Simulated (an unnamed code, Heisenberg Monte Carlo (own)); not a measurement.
# From J_ij to an ordering temperature, by hand: Ba3Mn2O8

Given the computed couplings of Ba3Mn2O8, work out by hand what they imply, and check the program's own numbers.

Program: the unnamed code. Level of theory: PBE with U = 4 eV on Mn d; plane-wave spin-polarised DFT, collinear, default PAW files, exchange couplings from one run's states. Results are calculated unless marked as measured.

In doubt: couplings from runs with rigid moments are approximate, which bears on exchange couplings and what follows from them.

## (1) The structure

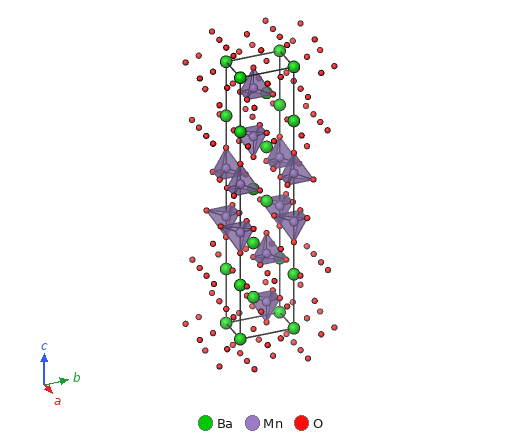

The starting structure, seen slightly off an axis (barium green, manganese light purple, oxygen red). This picture shows the conventional cell, with its axes. Some periodic images of atoms are drawn too.

## (2) The couplings

The input, input.yaml:

```yaml
crystal:
  lattice:
    - [2.855364, 1.648545174, 7.1479433333]
    - [-2.855364, 1.648545174, 7.1479433333]
    - [0.0, -3.2970903481, 7.1479433333]
  atoms:
    - { symbol: Ba, position: [0.0, 0.0, 0.0] }
    - { symbol: Ba, position: [0.20692, 0.20692, 0.20692] }
    - { symbol: Ba, position: [0.79308, 0.79308, 0.79308] }
    - { symbol: Mn, position: [0.40708, 0.40708, 0.40708], spin: 1.6 }
    - { symbol: Mn, position: [0.59292, 0.59292, 0.59292], spin: -1.6 }
    - { symbol: O, position: [0.72713, 0.72713, 0.24188] }
    - { symbol: O, position: [0.24188, 0.72713, 0.72713] }
    - { symbol: O, position: [0.72713, 0.24188, 0.72713] }
    - { symbol: O, position: [0.75812, 0.27287, 0.27287] }
    - { symbol: O, position: [0.27287, 0.27287, 0.75812] }
    - { symbol: O, position: [0.27287, 0.75812, 0.27287] }
    - { symbol: O, position: [0.32914, 0.32914, 0.32914] }
    - { symbol: O, position: [0.67086, 0.67086, 0.67086] }
magnetization:
  spin_polarized: true
kpoints:
  mp_grid: { grid: [6, 6, 6] }
  band_path:
    path:
      - [0.0, 0.0, 0.0]
      - [-0.5, -0.5, -0.5]
      - [-0.5, -0.2021274434, -0.7978725566]
      - [-0.2021274434, 0.2021274434, -0.5]
      - [0.0, 0.0, -0.5]
      - [0.0, 0.0, 0.0]
      - [0.0, 0.3510637217, -0.3510637217]
    npoints: 11
hamiltonian:
  xc: pbe
  hubbard:
    sites: [{ species: Mn, l: d, u_eff: 4.0, starting_ns: occupation_matrices }]
scf:
  occupations: { method: fermi_dirac, width: 0.05 }
  lower_state_search: "off"
output:
  write_bands: true
  eigenstates:
    nscf_kmesh: { grid: [6, 6, 6] }
    top_band: c81
    exchange_couplings: { magnetic: [{ species: Mn }], moments: rigid }
checkpoint:
  read: ground.run
```

Run with:

```sh
> dft run input.yaml --threads 4 --pin off --max-ram 15360MiB --backend cpu --events-out ev --progress --plain --runs-dir out
```

Numbers of over 12 decimals in the logs are rounded to 6 here.

Log:

```text
[...]
k-point 1 ↑: bands = [... 50 lower, 6.8489, 6.9416, 7.8956, 7.9960, 10.5113, 10.5918, 10.6418, 11.0849, ... 11 higher]
  k-point 2 ↑: bands = [... 50 lower, 6.8644, 6.8960, 7.8305, 8.0927, 10.2049, 10.5418, 10.5610, 11.0252, ... 11 higher]
  k-point 31 ↓: bands = [... 50 lower, 7.0985, 7.0985, 7.9173, 7.9173, 10.2268, 10.7003, 10.7003, 11.0849, ... 11 higher]
Occupation matrices written to <dir>
[key lines of the parts left out:]
SCF converged after 17 iterations
Magnetization: 0.0000 μB (54.0000 up, 54.0000 down)
Free energy (F): -30188.899840 eV
Fermi energy:    9.080793 eV
```

Wall time 3.2 min (4 threads of Arm Neoverse V1, shared host); peak memory 1.8 GiB.

This run about the antiferromagnetic state, at rigid moments, gave the couplings below. The convention is E = −Σ J_ij e_i·e_j over ordered pairs of unit vectors, so every pair counts twice and J > 0 favours parallel moments. The Mn atoms that carry the moments see the same couplings, so one of them stands for all; s is +1 for neighbours whose moment is parallel in this state and −1 for opposed ones.

```tsv
distance (Å)	neighbours z	s	J (meV)
3.99	1	-1	-0.782
4.57	3	-1	-0.106
5.71	6	+1	-0.00699
6.96	6	-1	-0.0263
7.31	3	-1	0.0222
7.87	6	+1	-0.0118
```

Shells beyond 7.87 Å are left out: from this cut on the running sum stays, over the next shells, within 2.5 % of the sum out to 11.4 Å, so closeness to the program's value is partly built in; the exercise shows the formula.

## (3) The molecular field

Replace the neighbours of one spin by their thermal mean, ⟨e_j⟩ = s_j m ẑ. Since each pair enters the energy twice, the spin feels E = −h e_z with h = 2 J₀ m and J₀ = Σ z s J. A classical unit vector in this field has m = L(h/k_BT), and the Langevin function starts as L(x) ≈ x/3. A solution with m ≠ 0 first appears where 2 J₀/(3 k_BT) = 1.

| distance (Å) | z × s × J | term (meV) | running J₀ (meV) | 2 J₀/3k_B (K) |
| --- | --- | --- | --- | --- |
| 3.99 | 1 × (-1) × (-0.782) | 0.782 | 0.782 | 6.05 |
| 4.57 | 3 × (-1) × (-0.106) | 0.318 | 1.1 | 8.51 |
| 5.71 | 6 × (+1) × (-0.00699) | -0.0419 | 1.06 | 8.19 |
| 6.96 | 6 × (-1) × (-0.0263) | 0.158 | 1.22 | 9.41 |
| 7.31 | 3 × (-1) × (0.0222) | -0.0666 | 1.15 | 8.89 |
| 7.87 | 6 × (+1) × (-0.0118) | -0.0708 | 1.08 | 8.34 |

With k_B = 0.08617 meV/K: T = 2 × 1.078 / (3 × 0.08617) = 8.34 K. The program, summing all shells, gives 8.43 K.

## (4) Results

| Quantity | Value |
| --- | --- |
| J₀ from the table | 1.08 meV |
| mean-field temperature by hand | 8.34 K |
| mean-field temperature of the program | 8.43 K |

In words: The table gives J₀ = 1.08 meV and a mean-field temperature of 8.34 K, 1.0 % from the program's value. Summed by distance, the neighbours at 3.99 Å support the order most, with 0.782 meV. The negative terms, 3 of 6, work against the order and lower J₀ by 0.179 meV together. Fluctuations lower the estimate: 2.72 K by Tyablikov, 3.18 K by Monte Carlo (own code), smoothed heat-capacity peak and 3.65 K by its susceptibility peak, against 8.43 K in mean field.

To bear in mind: This exercise is set only for crystals whose listed pairs give the program's mean-field value within 4 %, so that agreement is no test of the method. Temperatures are for classical spins of fixed length. Couplings at rigid moments can miss size and sign. Moments collapsed or turned in other starts, so a Heisenberg model is a rough guide here. The cell is a database entry; whether it is the phase that this substance takes at low temperature was not checked, so the results belong to this structure alone. The program's own search for lower states was off in the run that this rests on.

[Logs and program files are shortened in this print: banners, set-up blocks, solver, clock and traceback lines can be left out without a mark of their own.]

[Logs are printed without paths, hosts, clocks, repeated set-up lines and the standing remarks that a program may print on its own settings, such as how far it seeks lower states.]

[Hosts, paths, dates, database ids (printed as entryN), source tags and the programs' standing remarks are cut or masked in the printed files.]

[Where a cell is said to come from a database of computed structures, the database is the Materials Project.]
